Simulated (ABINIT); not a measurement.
# A GW chain in ABINIT: TlBr (Pm-3m), part 2 of 3

How does a plane-wave GW calculation on TlBr (Pm-3m) run from the first input to the gap?

ABINIT 10.8.3; PBE and many-body steps on it, plane waves. Known limits of the many-body steps: not at the basis limit; no spin-orbit coupling; coarse k mesh.

So far. Step 2 (Ground state): The gap is direct, at (0.500, 0.000, 0.000).

## Step 3: Bands along the symmetry lines

Level of this step: DFT, PBE, plane waves, norm-conserving pseudopotentials (ABINIT).

The cheap functional maps the bands first; the places of the edges decide which points the dearer methods must see.

run.abi reads:

```
acell 3*1.0 Angstrom
rprim 
  3.980000000000 0.000000000000 0.000000000000
  0.000000000000 3.980000000000 0.000000000000
  0.000000000000 0.000000000000 3.980000000000
ntypat 2
znucl 81 35
natom 2
typat 1 2
xred 
  0.000000000000 0.000000000000 0.000000000000
  0.500000000000 0.500000000000 0.500000000000
pp_dirpath "pseudos"
pseudos "Tl.upf, Br.upf"
ecut 34
iscf -2
irdden 1
kptopt 0
nkpt 50
kpt 
  0.00000000 0.00000000 0.00000000
  0.00000000 0.06250000 0.00000000
  0.00000000 0.12500000 0.00000000
  0.00000000 0.18750000 0.00000000
  0.00000000 0.25000000 0.00000000
  0.00000000 0.31250000 0.00000000
  0.00000000 0.37500000 0.00000000
  0.00000000 0.43750000 0.00000000
  0.00000000 0.50000000 0.00000000
  0.06250000 0.50000000 0.00000000
  0.12500000 0.50000000 0.00000000
  0.18750000 0.50000000 0.00000000
  0.25000000 0.50000000 0.00000000
  0.31250000 0.50000000 0.00000000
  0.37500000 0.50000000 0.00000000
  0.43750000 0.50000000 0.00000000
  0.50000000 0.50000000 0.00000000
  0.43750000 0.43750000 0.00000000
  0.37500000 0.37500000 0.00000000
  0.31250000 0.31250000 0.00000000
  0.25000000 0.25000000 0.00000000
  0.18750000 0.18750000 0.00000000
  0.12500000 0.12500000 0.00000000
  0.06250000 0.06250000 0.00000000
  0.00000000 0.00000000 0.00000000
  0.06250000 0.06250000 0.06250000
  0.12500000 0.12500000 0.12500000
  0.18750000 0.18750000 0.18750000
  0.25000000 0.25000000 0.25000000
  0.31250000 0.31250000 0.31250000
  0.37500000 0.37500000 0.37500000
  0.43750000 0.43750000 0.43750000
  0.50000000 0.50000000 0.50000000
  0.43750000 0.50000000 0.43750000
  0.37500000 0.50000000 0.37500000
  0.31250000 0.50000000 0.31250000
  0.25000000 0.50000000 0.25000000
  0.18750000 0.50000000 0.18750000
  0.12500000 0.50000000 0.12500000
  0.06250000 0.50000000 0.06250000
  0.00000000 0.50000000 0.00000000
  0.50000000 0.50000000 0.50000000
  0.50000000 0.50000000 0.43750000
  0.50000000 0.50000000 0.37500000
  0.50000000 0.50000000 0.31250000
  0.50000000 0.50000000 0.25000000
  0.50000000 0.50000000 0.18750000
  0.50000000 0.50000000 0.12500000
  0.50000000 0.50000000 0.06250000
  0.50000000 0.50000000 0.00000000
istwfk *1
nband 26
nbdbuf 2
tolwfr 1e-08
nstep 40
prtwf 0
prtvol 0
indata_prefix "in"
outdata_prefix "out"
tmpdata_prefix "tmp"
```

Started as:

```
$ OMP_NUM_THREADS=1 mpirun -n 8 abinit run.abi > log
```

Numbers of over 12 decimals in the logs are rounded to 6 here.

Output:

```text
.Version 10.8.3 of ABINIT. v10.8.2 released Aug 2026.

 Symmetries : space group Pm -3 m (#221); Bravais cP (primitive cubic)
[... echo of the input left out ...]
== DATASET  1 ==================================================================
-   mpi_nproc: 8, omp_nthreads: 1 (-1 if OMP is not activated)

--- !DatasetInfo
iteration_state: {dtset: 1, }
dimensions: {natom: 2, nkpt: 50, mband: 26, nsppol: 1, nspinor: 1, nspden: 1, mpw: 4068, }
cutoff_energies: {ecut:  34.0, pawecutdg:  -1.0, }
electrons: {nelect:   3.80000000E+01, charge:   0.00000000E+00, occopt:   1.00000000E+00, tsmear:   1.00000000E-02, }

 Real(R)+Recip(G) space primitive vectors, cartesian coordinates (Bohr,Bohr^-1):
 R(1)=  7.5211100  0.0000000  0.0000000  G(1)=  0.1329591  0.0000000  0.0000000
 R(2)=  0.0000000  7.5211100  0.0000000  G(2)=  0.0000000  0.1329591  0.0000000
 R(3)=  0.0000000  0.0000000  7.5211100  G(3)=  0.0000000  0.0000000  0.1329591
 Unit cell volume ucvol=  4.2544735E+02 bohr^3
 Angles (23,13,12)=  9.00000000E+01  9.00000000E+01  9.00000000E+01 degrees

 getcut: wavevector=  0.0000  0.0000  0.0000  ngfft=  40  40  40
         ecut(hartree)=     34.000   => boxcut(ratio)=   2.02616

--- Pseudopotential description ------------------------------------------------
- Tl Generated using ONCVPSP code by D. R. Hamann
- 81.00000  21.00000  220201                  znucl, zion, pspdat
12 -101130 3 -1 2026                          pspcod,pspxc,lmax,lloc,mmax
     nproj     2     2     2     1
  pspatm : epsatm=   25.91746799
         --- l  ekb(1:nproj) -->
             0   15.652818    1.765788
             1    7.550351    1.235040
             2    3.870454    0.539641
             3    7.670230
 pspatm: atomic psp has been read  and splines computed

- Br Generated using ONCVPSP code by D. R. Hamann
- 35.00000  17.00000  171031                  znucl, zion, pspdat
12 -101130 2 -1 1098                          pspcod,pspxc,lmax,lloc,mmax
     nproj     2     2     2     0
  pspatm : epsatm=   32.00824270
         --- l  ekb(1:nproj) -->
[...]
pspatm: atomic psp has been read  and splines computed

--------------------------------------------------------------------------------

================================================================================
 prteigrs : about to open file out_EIG
 Non-SCF case, kpt    1 (  0.00000  0.00000  0.00000), residuals and eigenvalues=
  5.05E-09  2.85E-09  3.17E-09  7.59E-09  2.13E-09  4.49E-09  7.16E-09  1.18E-09
  4.45E-09  5.03E-09  1.44E-09  5.18E-09  4.48E-09  7.27E-09  4.97E-09  3.92E-09
  2.69E-09  4.78E-09  9.86E-09  4.32E-09  8.67E-09  3.03E-09  7.12E-09  6.64E-09
  1.83E-06  5.19E-07
 -4.4699E+00 -2.4528E+00 -2.4528E+00 -2.4528E+00 -2.0452E+00 -2.0452E+00
 -2.0452E+00 -2.0452E+00 -2.0452E+00 -3.6422E-01 -2.3094E-01 -2.3094E-01
 -2.2448E-01 -2.2448E-01 -2.2448E-01 -3.0160E-02  9.2786E-02  9.2786E-02
[...]
5.5074E-01  6.3585E-01
 Non-SCF case, kpt    2 (  0.00000  0.06250  0.00000), residuals and eigenvalues=
[...]
Non-SCF case, kpt    3 (  0.00000  0.12500  0.00000), residuals and eigenvalues=
[...]
Non-SCF case, kpt   49 (  0.50000  0.50000  0.06250), residuals and eigenvalues=
[...]
Non-SCF case, kpt   50 (  0.50000  0.50000  0.00000), residuals and eigenvalues=
[...]
-2.2607E-01 -2.2462E-01 -2.2258E-01  2.9607E-03  3.3068E-02  3.3068E-02
  1.1421E-01  3.1966E-01  3.1966E-01  4.1216E-01  4.2356E-01  5.2094E-01
[...]
--- !ResultsGS
iteration_state: {dtset: 1, }
comment   : Summary of ground state results
lattice_vectors:
- [  7.5211100,   0.0000000,   0.0000000, ]
- [  0.0000000,   7.5211100,   0.0000000, ]
- [  0.0000000,   0.0000000,   7.5211100, ]
lattice_lengths: [   7.52111,    7.52111,    7.52111, ]
lattice_angles: [ 90.000,  90.000,  90.000, ] # degrees, (23, 13, 12)
lattice_volume:   4.2544735E+02
convergence: {deltae:  0.000E+00, res2:  0.000E+00, residm:  9.991E-09, diffor:  0.000E+00, }
etotal    :  -3.26493467E+02
entropy   :   0.00000000E+00
fermie    :   1.40602578E-01
cartesian_stress_tensor: null
pressure_GPa: null
xred      :
- [  0.0000E+00,   0.0000E+00,   0.0000E+00, Tl]
- [  5.0000E-01,   5.0000E-01,   5.0000E-01, Br]
cartesian_forces: null
force_length_stats: {min: null, max: null, mean: null, }

 Integrated electronic density in atomic spheres:
 ------------------------------------------------
 Atom  Sphere_radius  Integrated_density
[...]
================================================================================

 ----iterations are completed or convergence reached----

 Mean square residual over all n,k,spin=   52.140E-10; max=  99.907E-10
 reduced coordinates (array xred) for    2 atoms
       0.000000000000      0.000000000000      0.000000000000
       0.500000000000      0.500000000000      0.500000000000

 cartesian coordinates (angstrom) at end:
    1      0.000000     0.000000     0.000000
    2      1.990000     1.990000     1.990000
 length scales=  1.889726125908  1.889726125908  1.889726125908 bohr
              =  1.000000000000  1.000000000000  1.000000000000 angstroms
 prteigrs : about to open file out_EIG
 Eigenvalues (hartree) for nkpt=  50  k points:
 kpt#   1, nband= 26, wtk=  1.00000, kpt=  0.0000  0.0000  0.0000 (reduced coord)
[...]
kpt#   2, nband= 26, wtk=  1.00000, kpt=  0.0000  0.0625  0.0000 (reduced coord)
[...]
kpt#   3, nband= 26, wtk=  1.00000, kpt=  0.0000  0.1250  0.0000 (reduced coord)
[...]
kpt#  49, nband= 26, wtk=  1.00000, kpt=  0.5000  0.5000  0.0625 (reduced coord)
[...]
0.53178    0.54035
 kpt#  50, nband= 26, wtk=  1.00000, kpt=  0.5000  0.5000  0.0000 (reduced coord)
[...]
-2.04516   -0.35139   -0.22828   -0.22607   -0.22607   -0.22462   -0.22258    0.00296
   0.03307    0.03307    0.11421    0.31966    0.31966    0.41216    0.42356    0.52094
   0.52729    0.52729

== END DATASET(S) ==============================================================
================================================================================

 -outvars: echo values of variables after computation  --------
            nband          26
             nkpt          50
          spgroup         221
 [... the other variables as echoed above ...]

 Calculation completed.
```

Wall time 21 s (8 MPI ranks of Intel Xeon Platinum 8259CL at 2.50GHz (Skylake/Cascade Lake), shared host); peak memory 0.61 GiB.

Numbers from this step:

* gap: 1.863 eV
* k of the valence top: 0, 0.5, 0
* k of the conduction bottom: 0, 0.5, 0
* least direct gap: 1.863 eV

The gap is 1.863 eV, as in the run before at this level.

Electronic bands along the path, in eV, zero at the top of the highest filled band:

| point | band 16 | band 17 | band 18 | band 19 | band 20 | band 21 | band 22 | band 23 |
| --- | --- | --- | --- | --- | --- | --- | --- | --- |
| Γ | -4.65 | -1.30 | -1.30 | -1.30 | 7.02 | 7.02 | 7.23 | 7.23 |
| X | -5.53 | -0.80 | -0.80 | 0.00 | 1.86 | 5.77 | 5.77 | 8.02 |
| M | -3.75 | -2.93 | -2.93 | -0.72 | 4.87 | 4.87 | 7.39 | 7.70 |
| Γ | -4.65 | -1.30 | -1.30 | -1.30 | 7.02 | 7.02 | 7.23 | 7.23 |
| R | -2.75 | -1.92 | -1.92 | -1.92 | 2.15 | 2.15 | 2.15 | 12.81 |
| X | -5.53 | -0.80 | -0.80 | 0.00 | 1.86 | 5.77 | 5.77 | 8.02 |
| jump to R | -2.75 | -1.92 | -1.92 | -1.92 | 2.15 | 2.15 | 2.15 | 12.81 |
| M | -3.75 | -2.93 | -2.93 | -0.72 | 4.87 | 4.87 | 7.39 | 7.70 |

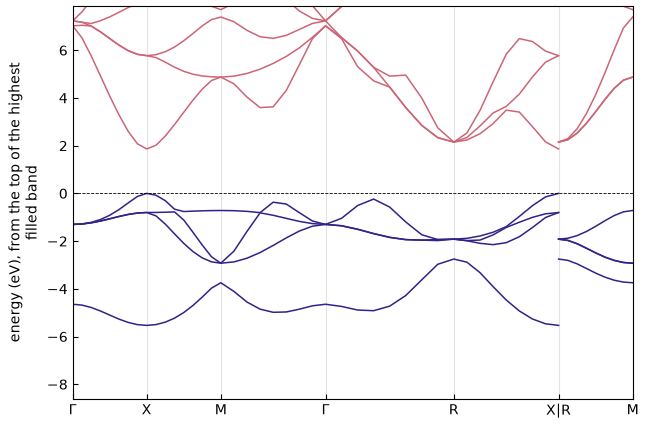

Electronic bands along the path; lines of filled and empty bands in two colours.

## Step 4: Empty states on the mesh, 4×4×4 mesh, 192 bands

The sums over transitions need many empty states on a uniform mesh; this step solves for them.

run.abi reads:

```
acell 3*1.0 Angstrom
rprim 
  3.980000000000 0.000000000000 0.000000000000
  0.000000000000 3.980000000000 0.000000000000
  0.000000000000 0.000000000000 3.980000000000
ntypat 2
znucl 81 35
natom 2
typat 1 2
xred 
  0.000000000000 0.000000000000 0.000000000000
  0.500000000000 0.500000000000 0.500000000000
pp_dirpath "pseudos"
pseudos "Tl.upf, Br.upf"
ecut 34
ngkpt 4 4 4
nshiftk 1
shiftk 0 0 0
kptopt 1
chksymbreak 0
irdden 1
istwfk *1
nband 192
prtvol 0
optdriver 6
gwr_task "HDIAGO"
paral_kgb 0
occopt 1
indata_prefix "in"
outdata_prefix "out"
tmpdata_prefix "tmp"
```

Output:

```text
[banner, memory and clock lines left out]
.Version 10.8.3 of ABINIT. v10.8.2 released Aug 2026.

 Symmetries : space group Pm -3 m (#221); Bravais cP (primitive cubic)
[... echo of the input left out ...]
== DATASET  1 ==================================================================
-   mpi_nproc: 8, omp_nthreads: 1 (-1 if OMP is not activated)

--- !DatasetInfo
iteration_state: {dtset: 1, }
dimensions: {natom: 2, nkpt: 10, mband: 192, nsppol: 1, nspinor: 1, nspden: 1, mpw: 4068, }
cutoff_energies: {ecut:  34.0, pawecutdg:  -1.0, }
electrons: {nelect:   3.80000000E+01, charge:   0.00000000E+00, occopt:   1.00000000E+00, tsmear:   1.00000000E-02, }

.Using double precision arithmetic; gwpc =  8

- Reading GS density from: in_DEN

--- Pseudopotential description ------------------------------------------------
- Tl Generated using ONCVPSP code by D. R. Hamann
- 81.00000  21.00000  220201                  znucl, zion, pspdat
12 -101130 3 -1 2026                          pspcod,pspxc,lmax,lloc,mmax
     nproj     2     2     2     1
  pspatm : epsatm=   25.91746799
         --- l  ekb(1:nproj) -->
             0   15.652818    1.765788
             1    7.550351    1.235040
             2    3.870454    0.539641
             3    7.670230
 pspatm: atomic psp has been read  and splines computed

- Br Generated using ONCVPSP code by D. R. Hamann
- 35.00000  17.00000  171031                  znucl, zion, pspdat
12 -101130 2 -1 1098                          pspcod,pspxc,lmax,lloc,mmax
     nproj     2     2     2     0
  pspatm : epsatm=   32.00824270
         --- l  ekb(1:nproj) -->
             0    8.479780    0.885943
             1    5.489786    0.992404
             2   -9.090900   -4.055053
 pspatm: atomic psp has been read  and splines computed

   2.20117701E+03                                ecore*ucvol(ha*bohr**3)

 Total charge density [el/Bohr^3]
)     Maximum=    2.4070E+00  at reduced coord.    0.5250    0.5500    0.5750
)     Minimum=    7.9497E-04  at reduced coord.    0.5000    0.5000    0.5000
   Integrated=    3.8000E+01

 === KS gaps after direct diagonalization ===
 Direct band gap semiconductor
 Fundamental gap:     1.862 (eV)
   VBM:     3.826 (eV) at k: [ 5.0000E-01,  0.0000E+00,  0.0000E+00]
   CBM:     5.688 (eV) at k: [ 5.0000E-01,  0.0000E+00,  0.0000E+00]
 Direct gap:         1.862 (eV) at k: [ 5.0000E-01,  0.0000E+00,  0.0000E+00]

== END DATASET(S) ==============================================================

 -outvars: echo values of variables after computation  --------
           etotal      0.0000000000E+00
            nband         192
             nkpt          10
          spgroup         221
 [... the other variables as echoed above ...]

 Calculation completed.
```

Wall time 1.7 min (8 MPI ranks); peak memory 7.5 GiB.

This step gave:

| Property | Result |
| --- | --- |
| gap | 1.862 eV |
| k of the valence top | 0.5, 0, 0 |
| k of the conduction bottom | 0.5, 0, 0 |
| least direct gap | 1.862 eV |
| k points computed | 10 |
| lowest point of the top converged band, above the valence top | 101.0190 eV |

On this mesh the gap is 1.862 eV.

## Step 5: Screening, 4×4×4 mesh, 184 bands, screening to 163.3 eV

The RPA dielectric matrix is built and inverted for each q.

This step: RPA screening on PBE, plane waves, norm-conserving pseudopotentials.

Changes to run.abi since step 4:

```diff
@@ -20,10 +20,11 @@
 chksymbreak 0
-irdden 1
 istwfk *1
-nband 192
-prtvol 0
-optdriver 6
-gwr_task "HDIAGO"
-paral_kgb 0
 occopt 1
+irdwfk 1
+optdriver 3
+nband 184
+ecuteps 6
+inclvkb 2
+awtr 1
+symchi 1
 indata_prefix "in"
```

Output:

```text
.Version 10.8.3 of ABINIT. v10.8.2 released Aug 2026.

 Symmetries : space group Pm -3 m (#221); Bravais cP (primitive cubic)
[... echo of the input left out ...]
== DATASET  1 ==================================================================
-   mpi_nproc: 8, omp_nthreads: 1 (-1 if OMP is not activated)

--- !DatasetInfo
iteration_state: {dtset: 1, }
dimensions: {natom: 2, nkpt: 10, mband: 184, nsppol: 1, nspinor: 1, nspden: 1, mpw: 4068, }
cutoff_energies: {ecut:  34.0, pawecutdg:  -1.0, }
electrons: {nelect:   3.80000000E+01, charge:   0.00000000E+00, occopt:   1.00000000E+00, tsmear:   1.00000000E-02, }

 SCREENING: Calculation of the susceptibility and dielectric matrices

 Based on a program developped by R.W. Godby, V. Olevano, G. Onida, and L. Reining.
 Incorporated in ABINIT by V. Olevano, G.-M. Rignanese, and M. Torrent.
.Using double precision arithmetic ; gwpc =  8

[... cell and pseudopotentials left out ...]
--------------------------------------------------------------------------------

 ==== K-mesh for the wavefunctions ====
 Number of points in the irreducible wedge :    10
[... list of points left out ...]
 Together with 48 symmetry operations and time-reversal symmetry
 yields    64 points in the full Brillouin Zone.

 ==== Q-mesh for the screening function ====
 Number of points in the irreducible wedge :    10
[... list of points left out ...]
 Together with 48 symmetry operations and time-reversal symmetry
 yields    64 points in the full Brillouin Zone.

 setmesh: FFT mesh size selected  =    27x   27x   27
          total number of points  =        19683

 vcoul_init : cutoff-mode = AUXILIARY_FUNCTION
 q-points for optical limit:   1
     1)      0.000010    0.000020    0.000030

- screening: taking advantage of time-reversal symmetry
- Maximum band index for partially occupied states nbvw = 19
- Remaining bands to be divided among processors   nbcw = 165
- Number of bands treated by each node ~20

 Number of electrons calculated from density =   38.0000; Expected =   38.0000
 average of density, n =  0.089318
 r_s =    1.3878
 omega_plasma =   28.8287 [eV]

 calculating chi0 at frequencies [eV] :
  1    0.000000E+00    0.000000E+00
  2    0.000000E+00    2.882866E+01

--------------------------------------------------------------------------------
  q-point number  1        q = ( 0.000000, 0.000000, 0.000000) [r.l.u.]
--------------------------------------------------------------------------------
[... chi0 elements left out ...]
 For q-point:  0.000010 0.000020 0.000030
  dielectric constant =   6.5233
  dielectric constant without local fields =   7.5475

  Average fulfillment of the sum rule on Im[epsilon] for q-point    1 :     77.94  [%]
[... wings left out ...]
  q-point number  2        q = ( 0.250000, 0.000000, 0.000000) [r.l.u.]
--------------------------------------------------------------------------------
[... chi0 elements left out ...]
  Average fulfillment of the sum rule on Im[epsilon] for q-point    2 :     89.58  [%]

 [... 8 further q-points ...]
```

Run time: 86 s. Hardware: 8 MPI ranks; peak memory 2 GiB; 11 min of CPU time.

Numbers from this step:

```
ε∞ with local fields, on this mesh, along the program's q direction : 6.523
the same without local fields                                       : 7.548
plasma frequency                                                    : 28.83 eV
plane waves in the screening matrix                                 : 305
```

Local fields lower ε∞ by 14 %. On a Γ-centred mesh this coarse the value itself is usually too large, while a short band sum pulls it down.

(Continued in part 3 of 3.)

[Paths, hosts, dates, memory and timing lines, banners, echoed tables and standing remarks are left out of the program output.]

[Logs are printed without paths, hosts, clocks, repeated set-up lines and the standing remarks that a program may print on its own settings, such as how far it seeks lower states.]

[Runs of the session that timed out or met a known fault of the program may be left out.]

[Hosts, paths, dates, database ids (printed as entryN), source tags and the programs' standing remarks are cut or masked in the printed files.]

[G0W0 gaps are taken among the corrected bands and points alone; a level outside them can change the order at an edge.]

[Where the unnamed code stands beside ABINIT at settings called matched, ABINIT's density can come from a denser mesh and the files from another edition; pairs whose starting gaps differed by over 0.03 eV were left out, so agreement reads better than it is.]
